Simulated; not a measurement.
Run report: Ti₆Al₆O, geometry relaxation (part 1 of 2)

The run: geometry relaxation of Ti₆Al₆O (slab, 13 atoms in the cell). Method and program: DFT PBE, scalar-relativistic, plane waves, PAW, PAW set soft_1, no spin polarisation.

The structure derives from an entry of the Crystallography Open Database. The input holds or restrains some coordinates. Forces given for the steps count only the free coordinates. Figures and captions count atoms from 1; the log counts them from 0 in places.

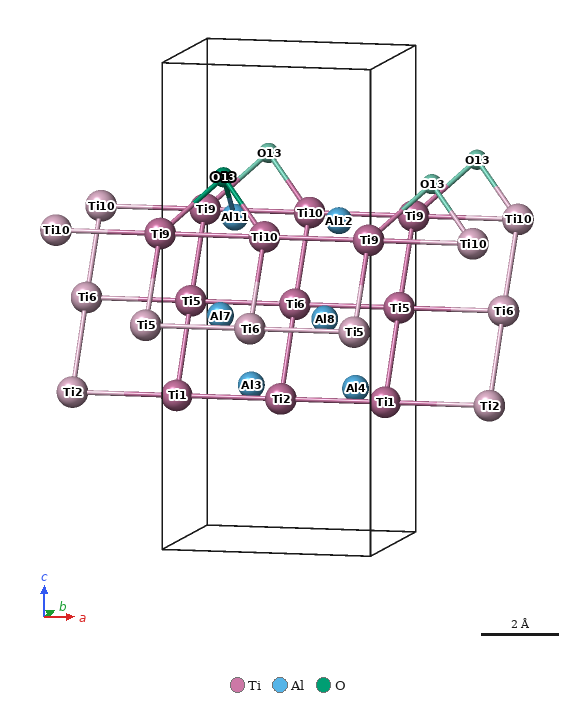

*The starting structure (ball-and-stick view of the cell of the calculation, with the vacuum cut short, seen slightly off an axis; neighbours outside the cell are drawn fainter; atoms are numbered from 1 in the order of the input). An atom can appear more than once, as a periodic image.*

### Input
```yaml
crystal:
  lattice:
    - [5.6437148484, 0.0, 0.0]
    - [0.0, 4.9580382202, 0.0]
    - [0.0, 0.0, 20.1871503241]
  atoms:
    - { symbol: Ti, position: [0.0, 0.32392942, 0.198145847] }
    - { symbol: Ti, position: [0.5, 0.32392942, 0.198145847] }
    - { symbol: Al, position: [0.25, 0.82392942, 0.198145847] }
    - { symbol: Al, position: [0.75, 0.82392942, 0.198145847] }
    - { symbol: Ti, position: [0.0, 0.6376472326, 0.3123548605] }
    - { symbol: Ti, position: [0.5, 0.6376472326, 0.3123548605] }
    - { symbol: Al, position: [0.25, 0.1401678783, 0.3113266784] }
    - { symbol: Al, position: [0.75, 0.1401678783, 0.3113266784] }
    - { symbol: Ti, position: [0.0, 0.9594831316, 0.4225709848] }
    - { symbol: Ti, position: [0.5, 0.9594831316, 0.4225709848] }
    - { symbol: Al, position: [0.25, 0.4565330558, 0.4303306898] }
    - { symbol: Al, position: [0.75, 0.4565330558, 0.4303306898] }
    - { symbol: O, position: [0.25, 1.2065330558, 0.4908168564] }
basis:
  ecutwfc: 420
kpoints:
  mp_grid: { grid: [5, 6, 1] }
hamiltonian:
  xc: pbe
  pseudopotentials: { kind: paw, paw: { folder: soft_1 } }
scf:
  occupations: { method: gaussian, width: 0.1 }
output:
  forces: true
  eigenvalues: true
  write_density: true
  write_potential: true
  elf: true
  volumetric_format: npy
relax:
  adjacent_minimum: "off"
  f_tol: 0.025
  max_steps: 16
  constraints:
    - { sites: [0, 1, 2, 3, 4, 5, 6, 7, 8, 9, 10, 11] }
    - { sites: [12], fix: xy }
efield:
  axis: 3
  dipole_correction: true
  ramp_width: 0.04
```

Machine: 4 threads of Arm Neoverse N1, 98 GiB of memory available, shared host.

Run as:
```bash
dft run input.yaml --threads 4 --pin off --max-ram 12288MiB --backend cpu --events-out ev --progress --plain --runs-dir out
```

### Log
```
Engine: dft, aarch64-unknown-linux-gnu
Pseudopotentials: kind: paw
Pseudopotential: Ti, paw, valence charge 12, recommended cutoff 420 eV (normal), [file]
Pseudopotential: Al, paw, valence charge 3, recommended cutoff 420 eV (normal), [file]
Pseudopotential: O, paw, valence charge 6, recommended cutoff 420 eV (normal), [file]
Functional definition: PBE
  parameter kappa = 0.804
  parameter beta = 0.06672455060314922
  exchange = pbe_x(kappa = kappa, mu = beta*pi^2/3)
  correlation = pbe_c(beta = beta)
Crystal: 13 atoms, lattice volume = 564.872 Å³
Basis set: ecut = 420 eV, 11073 PW (Γ), exchange–correlation on 80×72×270 points (8 copies of the dense FFT grid, shifted against one another)
Bands: 61, of which v1, the nominal top of the filled ones, is band 48 counted from 1 (47 counted from 0)
Symmetry: 2 space group operations
Space group: Pm (ITA 6), of the structure as read, at distance tolerance 8.3e-5 Å
k-points: 12 of 30 (time reversal used)
Non-local potential: Ti, projectors of the file, l = 0: 3, l = 1: 2, l = 2: 3, l = 3: 1
Non-local potential: Al, projectors of the file, l = 0: 2, l = 1: 2, l = 2: 1
Non-local potential: O, projectors of the file, l = 0: 2, l = 1: 2, l = 2: 1
PAW form: soft (Blöchl's): semilocal exchange-correlation on the pseudo side does not see the compensation charge
PAW one-centre angular grid: Ti, 590 points (default); XC on 64 Gauss nodes
PAW one-centre angular grid: Al, 110 points (default); XC on 64 Gauss nodes
PAW one-centre angular grid: O, 110 points (default); XC on 64 Gauss nodes
Initial density: superposition of atomic densities (neutral atoms: chi_scale 0, normalization atom)
Initial wavefunctions: pseudopotential atomic-orbital guess
Functional: x = pbe(κ = 0.804, μ = 0.2195149727645171), c = pbe(β = 0.06672455060314922)
SCF iter   1: F=—  HF=-18797.556431 eV  |F-HF|=—  |Δ(HF+E_count)|=         —  Δρ=4.93e-2  dr2=5.09e1  ethr=3.10e-3  p=0.000 e·Å  D=5.59e-8 V/Å  ΔV_dip=-0.00 eV  dr2_dipole=2.96e0  V_vac-E_F(+/−)=7.72/7.72 eV  ⟨swp⟩=9.0  Hψ=3898  notcnv=0
efield: sawtooth ramp at fractional position 0.8245 (placed from the atoms, in the widest stretch of the axis that holds none; the zero of the levels goes with the place), width 0.0400; the density the first Hamiltonian is built on has a dipole p = 0.000 e·Å; the dipole correction subtracts the counter field D = 5.59e-8 V/Å, which shifts the + side's vacuum level by -0.00 eV against the − side's; the planar-averaged density in the ramp window peaks in size at 8.0e-7 e/Å³
preconditioner: auto → LDOS  [metal: Δε(μ)=0.006 eV  Ē_g=4.263 eV  σ=0.100 eV  W_gap=0.03  n_scr=84 (ndim 8)  ℏωp=10.6 eV  f_vac=0.526  D(μ)=10.12/eV (n_scr^D=66)  β→1.0]
SCF iter   2: F=—  HF=-18792.885483 eV  |F-HF|=—  |Δ(HF+E_count)|=    4.67e0  Δρ=5.22e-2  dr2=4.57e1  ethr=3.10e-3  p=-0.226 e·Å  D=-7.24e-2 V/Å  ΔV_dip=1.46 eV  dr2_dipole=7.80e0  V_vac-E_F(+/−)=5.21/3.75 eV  ⟨swp⟩=4.1  Hψ=2006  notcnv=0  defer=54
SCF iter   3: F=—  HF=-18790.824388 eV  |F-HF|=—  |Δ(HF+E_count)|=    2.06e0  Δρ=9.92e-3  dr2=2.07e0  ethr=3.10e-3  p=-0.060 e·Å  D=-1.93e-2 V/Å  ΔV_dip=0.39 eV  dr2_dipole=2.86e-1  V_vac-E_F(+/−)=5.65/5.26 eV  ⟨swp⟩=3.8  Hψ=1781  notcnv=0  defer=47
SCF iter   4: F=—  HF=-18790.689869 eV  |F-HF|=—  |Δ(HF+E_count)|=   1.35e-1  Δρ=3.31e-3  dr2=1.05e-1  ethr=2.15e-3  p=-0.144 e·Å  D=-4.61e-2 V/Å  ΔV_dip=0.93 eV  dr2_dipole=7.14e-5  V_vac-E_F(+/−)=5.40/4.47 eV  ⟨swp⟩=2.0  Hψ=874  notcnv=0  defer=47
SCF iter   5: F=—  HF=-18790.687032 eV  |F-HF|=—  |Δ(HF+E_count)|=   2.84e-3  Δρ=1.91e-3  dr2=6.15e-2  ethr=1.10e-4  p=-0.157 e·Å  D=-5.04e-2 V/Å  ΔV_dip=1.02 eV  dr2_dipole=1.28e-2  V_vac-E_F(+/−)=5.23/4.21 eV  ⟨swp⟩=3.2  Hψ=1435  notcnv=0  defer=49
SCF iter   6: F=—  HF=-18790.689686 eV  |F-HF|=—  |Δ(HF+E_count)|=   2.65e-3  Δρ=1.18e-3  dr2=2.46e-2  ethr=6.41e-5  p=-0.154 e·Å  D=-4.92e-2 V/Å  ΔV_dip=0.99 eV  dr2_dipole=4.06e-3  V_vac-E_F(+/−)=5.20/4.21 eV  ⟨swp⟩=1.2  Hψ=688  notcnv=0  defer=49
SCF iter   7: F=—  HF=-18790.689517 eV  |F-HF|=—  |Δ(HF+E_count)|=   1.69e-4  Δρ=2.98e-4  dr2=8.28e-4  ethr=2.56e-5  p=-0.152 e·Å  D=-4.86e-2 V/Å  ΔV_dip=0.98 eV  dr2_dipole=1.56e-4  V_vac-E_F(+/−)=5.19/4.21 eV  ⟨swp⟩=1.5  Hψ=760  notcnv=0  defer=49
SCF iter   8: F=—  HF=-18790.689860 eV  |F-HF|=—  |Δ(HF+E_count)|=   3.43e-4  Δρ=8.79e-5  dr2=4.97e-5  ethr=8.62e-7  p=-0.151 e·Å  D=-4.85e-2 V/Å  ΔV_dip=0.98 eV  dr2_dipole=1.56e-6  V_vac-E_F(+/−)=5.18/4.20 eV  ⟨swp⟩=2.2  Hψ=1008  notcnv=0  defer=48
SCF iter   9: F=-18790.689891 eV  HF=-18790.689882 eV  |F-HF|=8.79e-6  |Δ(HF+E_count)|=   2.19e-5  Δρ=3.98e-5  dr2=7.18e-6  ethr=1.63e-8  p=-0.152 e·Å  D=-4.86e-2 V/Å  ΔV_dip=0.98 eV  dr2_dipole=1.18e-6  V_vac-E_F(+/−)=5.18/4.20 eV  ⟨swp⟩=28.8  Hψ=8667  notcnv=0
SCF 1 converged in 9 iterations: F = -18790.689891 eV  dr2 = 7.18e-6
  greatest PAW one-centre occupation: 0.999 electrons in one spin orbital (limit 2), on the Ti atom at site 1 (counted from 0), in its partial waves of l = 0
relax step   1: F+E_penalty+E_count = -18790.68989102 eV  Δ(F+E_penalty+E_count) = +0.000e0 eV  max|allowed force component| = 1.825e0 eV/Å  Δτ_max = 0.0000 Å  (9 SCF iters, dr2 threshold 1.56e-5 eV, accepted)
Initial density: handed on by an earlier stage of this run
Initial wavefunctions: those handed on with the density
iter 1 solved again at ethr=2.86e-5 eV; its pass at ethr=3.10e-3 eV (dr2=2.75e-2 eV) is discarded
SCF iter   1: F=—  HF=-18790.781157 eV  |F-HF|=—  |Δ(HF+E_count)|=         —  Δρ=2.37e-3  dr2=2.51e-2  ethr=2.86e-5  p=-0.152 e·Å  D=-4.86e-2 V/Å  ΔV_dip=0.98 eV  dr2_dipole=1.72e-5  V_vac-E_F(+/−)=5.18/4.20 eV  ⟨swp⟩=2.0  Hψ=2018  notcnv=0  defer=31
efield: sawtooth ramp at fractional position 0.8245 (handed on by an earlier solve), width 0.0400; the density the first Hamiltonian is built on has a dipole p = -0.152 e·Å; the dipole correction subtracts the counter field D = -4.86e-2 V/Å, which shifts the + side's vacuum level by +0.98 eV against the − side's; the planar-averaged density in the ramp window peaks in size at 2.3e-6 e/Å³
preconditioner: auto → LDOS  [metal: Δε(μ)=0.010 eV  Ē_g=3.728 eV  σ=0.100 eV  W_gap=0.06  n_scr=84 (ndim 8)  ℏωp=10.6 eV  f_vac=0.550  D(μ)=15.87/eV (n_scr^D=104)  β→1.0]
SCF iter   2: F=—  HF=-18790.774592 eV  |F-HF|=—  |Δ(HF+E_count)|=   6.56e-3  Δρ=1.12e-3  dr2=6.47e-3  ethr=2.62e-5  p=-0.128 e·Å  D=-4.09e-2 V/Å  ΔV_dip=0.82 eV  dr2_dipole=5.71e-4  V_vac-E_F(+/−)=5.02/4.20 eV  ⟨swp⟩=3.0  Hψ=1008  notcnv=0  defer=31
SCF iter   3: F=—  HF=-18790.772938 eV  |F-HF|=—  |Δ(HF+E_count)|=   1.65e-3  Δρ=1.12e-4  dr2=1.07e-4  ethr=6.74e-6  p=-0.134 e·Å  D=-4.30e-2 V/Å  ΔV_dip=0.87 eV  dr2_dipole=3.30e-7  V_vac-E_F(+/−)=5.07/4.20 eV  ⟨swp⟩=2.2  Hψ=981  notcnv=0  defer=31
SCF iter   4: F=-18790.772927 eV  HF=-18790.772935 eV  |F-HF|=8.06e-6  |Δ(HF+E_count)|=   3.07e-6  Δρ=4.32e-5  dr2=1.88e-5  ethr=1.04e-7  p=-0.133 e·Å  D=-4.27e-2 V/Å  ΔV_dip=0.86 eV  dr2_dipole=7.95e-7  V_vac-E_F(+/−)=5.06/4.20 eV  ⟨swp⟩=21.7  Hψ=7917  notcnv=0
SCF 2 converged in 4 iterations: F = -18790.772927 eV  dr2 = 1.88e-5
relax step   2: F+E_penalty+E_count = -18790.77292704 eV  Δ(F+E_penalty+E_count) = -8.304e-2 eV  max|allowed force component| = 1.005e0 eV/Å  Δτ_max = 0.0583 Å  (4 SCF iters, dr2 threshold 1.00e-4 eV, accepted)
SCF iter   1: F=—  HF=-18790.817398 eV  |F-HF|=—  |Δ(HF+E_count)|=         —  Δρ=2.78e-3  dr2=3.49e-2  ethr=3.53e-4  p=-0.133 e·Å  D=-4.27e-2 V/Å  ΔV_dip=0.86 eV  dr2_dipole=5.11e-5  V_vac-E_F(+/−)=5.06/4.20 eV  ⟨swp⟩=2.4  Hψ=1356  notcnv=0  defer=40
efield: sawtooth ramp at fractional position 0.8245 (handed on by an earlier solve), width 0.0400; the density the first Hamiltonian is built on has a dipole p = -0.133 e·Å; the dipole correction subtracts the counter field D = -4.27e-2 V/Å, which shifts the + side's vacuum level by +0.86 eV against the − side's; the planar-averaged density in the ramp window peaks in size at 2.5e-6 e/Å³
preconditioner: auto → LDOS  [metal: Δε(μ)=0.011 eV  Ē_g=3.761 eV  σ=0.100 eV  W_gap=0.06  n_scr=84 (ndim 8)  ℏωp=10.6 eV  f_vac=0.551  D(μ)=15.78/eV (n_scr^D=100)  β→1.0]
SCF iter   2: F=—  HF=-18790.807599 eV  |F-HF|=—  |Δ(HF+E_count)|=   9.80e-3  Δρ=1.39e-3  dr2=1.01e-2  ethr=3.63e-5  p=-0.106 e·Å  D=-3.40e-2 V/Å  ΔV_dip=0.69 eV  dr2_dipole=1.10e-3  V_vac-E_F(+/−)=4.88/4.20 eV  ⟨swp⟩=3.0  Hψ=1183  notcnv=0  defer=45
SCF iter   3: F=—  HF=-18790.805033 eV  |F-HF|=—  |Δ(HF+E_count)|=   2.57e-3  Δρ=1.31e-4  dr2=1.48e-4  ethr=1.05e-5  p=-0.114 e·Å  D=-3.66e-2 V/Å  ΔV_dip=0.74 eV  dr2_dipole=4.89e-8  V_vac-E_F(+/−)=4.94/4.20 eV  ⟨swp⟩=2.1  Hψ=977  notcnv=0  defer=45
SCF iter   4: F=-18790.805012 eV  HF=-18790.805031 eV  |F-HF|=1.83e-5  |Δ(HF+E_count)|=   1.97e-6  Δρ=5.31e-5  dr2=3.14e-5  ethr=6.57e-8  p=-0.113 e·Å  D=-3.61e-2 V/Å  ΔV_dip=0.73 eV  dr2_dipole=2.12e-6  V_vac-E_F(+/−)=4.93/4.20 eV  ⟨swp⟩=21.8  Hψ=7987  notcnv=0
SCF 3 converged in 4 iterations: F = -18790.805012 eV  dr2 = 3.14e-5
relax step   3: F+E_penalty+E_count = -18790.80501243 eV  Δ(F+E_penalty+E_count) = -3.209e-2 eV  max|allowed force component| = 8.414e-2 eV/Å  Δτ_max = 0.0677 Å  (4 SCF iters, dr2 threshold 6.31e-5 eV, accepted)
SCF iter   1: F=—  HF=-18790.805233 eV  |F-HF|=—  |Δ(HF+E_count)|=         —  Δρ=2.02e-4  dr2=2.21e-4  ethr=1.79e-6  p=-0.113 e·Å  D=-3.61e-2 V/Å  ΔV_dip=0.73 eV  dr2_dipole=4.14e-6  V_vac-E_F(+/−)=4.93/4.20 eV  ⟨swp⟩=2.0  Hψ=1234  notcnv=0
efield: sawtooth ramp at fractional position 0.8245 (handed on by an earlier solve), width 0.0400; the density the first Hamiltonian is built on has a dipole p = -0.113 e·Å; the dipole correction subtracts the counter field D = -3.61e-2 V/Å, which shifts the + side's vacuum level by +0.73 eV against the − side's; the planar-averaged density in the ramp window peaks in size at 2.6e-6 e/Å³
preconditioner: auto → LDOS  [metal: Δε(μ)=0.008 eV  Ē_g=3.752 eV  σ=0.100 eV  W_gap=0.05  n_scr=84 (ndim 8)  ℏωp=10.6 eV  f_vac=0.551  D(μ)=15.90/eV (n_scr^D=104)  β→1.0]
SCF iter   2: F=—  HF=-18790.805179 eV  |F-HF|=—  |Δ(HF+E_count)|=   5.41e-5  Δρ=1.17e-4  dr2=9.92e-5  ethr=2.30e-7  p=-0.115 e·Å  D=-3.68e-2 V/Å  ΔV_dip=0.74 eV  dr2_dipole=6.37e-6  V_vac-E_F(+/−)=4.94/4.20 eV  ⟨swp⟩=3.0  Hψ=1188  notcnv=0
SCF iter   3: F=—  HF=-18790.805230 eV  |F-HF|=—  |Δ(HF+E_count)|=   5.01e-5  Δρ=1.31e-5  dr2=1.60e-6  ethr=1.03e-7  p=-0.114 e·Å  D=-3.65e-2 V/Å  ΔV_dip=0.74 eV  dr2_dipole=6.66e-8  V_vac-E_F(+/−)=4.93/4.20 eV  ⟨swp⟩=2.0  Hψ=1062  notcnv=0
SCF iter   4: F=-18790.805230 eV  HF=-18790.805230 eV  |F-HF|=1.55e-7  |Δ(HF+E_count)|=   1.35e-8  Δρ=3.59e-6  dr2=8.60e-8  ethr=1.04e-10  p=-0.114 e·Å  D=-3.66e-2 V/Å  ΔV_dip=0.74 eV  dr2_dipole=3.72e-10  V_vac-E_F(+/−)=4.94/4.20 eV  ⟨swp⟩=14.6  Hψ=6479  notcnv=0
SCF 4 converged in 4 iterations: F = -18790.805230 eV  dr2 = 8.60e-8
relax step   4: F+E_penalty+E_count = -18790.80522968 eV  Δ(F+E_penalty+E_count) = -2.173e-4 eV  max|allowed force component| = 9.714e-4 eV/Å  Δτ_max = 0.0047 Å  (4 SCF iters, accepted)
```

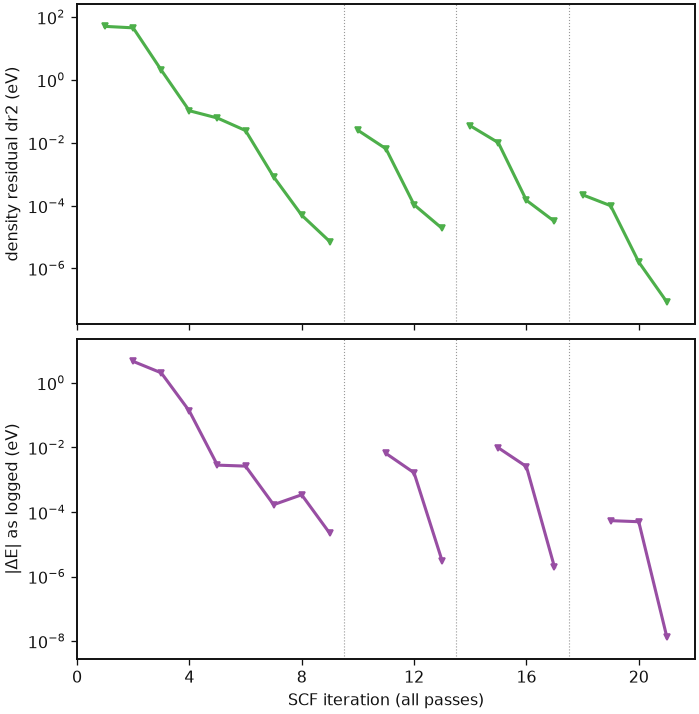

*Convergence of the self-consistent field: density residual dr2 and size of the energy change against the SCF iteration. The dotted lines part the SCF passes of the relaxation: geometry steps, rejected trials and re-solves on a re-selected basis.*

The passes take 9, 4, 4 and 4 iterations.

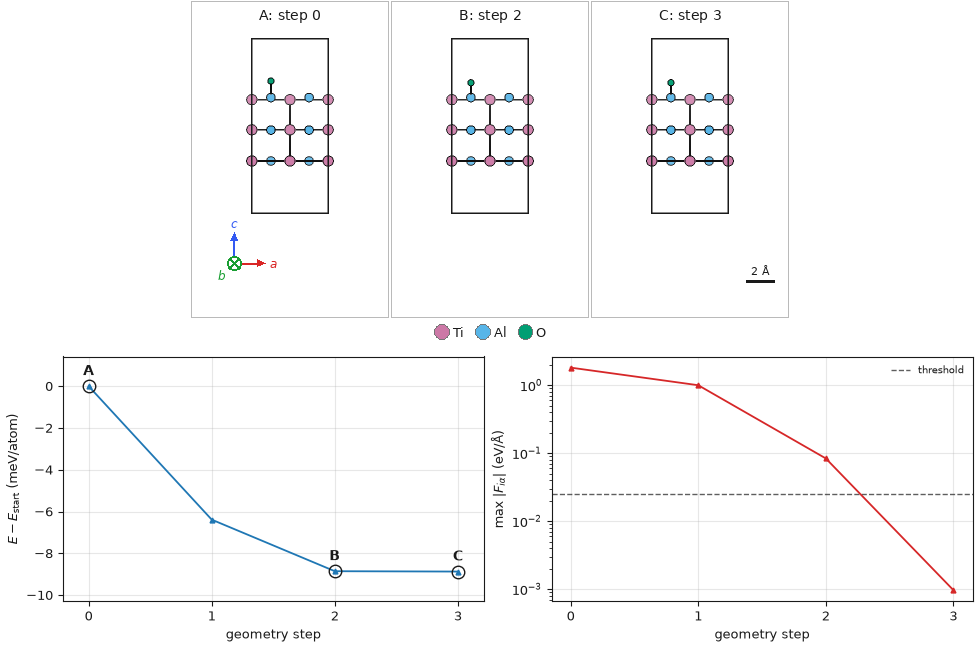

*Frames of the restrained relaxation (ball-and-stick view of the cell of the calculation, with the vacuum cut short, along the b axis) above the curves, on which the letters mark them (the first geometry is step 0 here and step 1 in the log).*

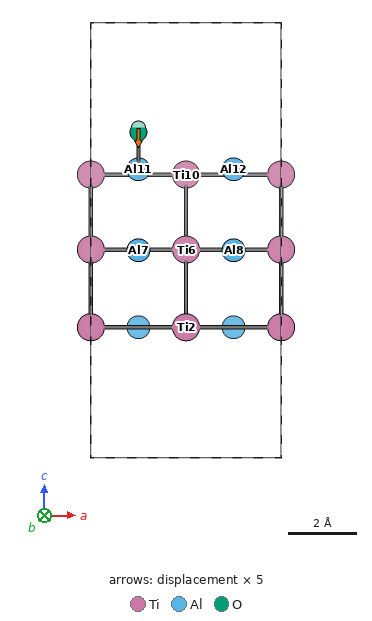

*Start (faint) and end (solid) with the displacements as orange arrows, magnified 5 times (ball-and-stick view of the cell of the calculation, with the vacuum cut short, along the b axis).*

Over 3 geometry steps the energy falls by 8.9 meV per atom. Largest force component: 1.8 eV/Å at the start, 0.00097 eV/Å at the end. The atom that moves furthest is O13 (0.12 Å). Ti and Al stay in place. The cell doesn't change. Distances before and after: Al11–O13 1.740 → 1.657 Å, Ti10–O13 2.321 → 2.252 Å. Among the angles that change: Ti9–O13–Al11 87.7° → 92.1°, Ti9–O13–Ti10 74.9° → 77.6°. (Atoms are counted from 1 in the order of the input.)

The PBE relaxation behind this (13 atoms in its input) needed 97 s on 4 threads of Arm Neoverse N1. The machine was shared, so the time is rough. The program was a development build.
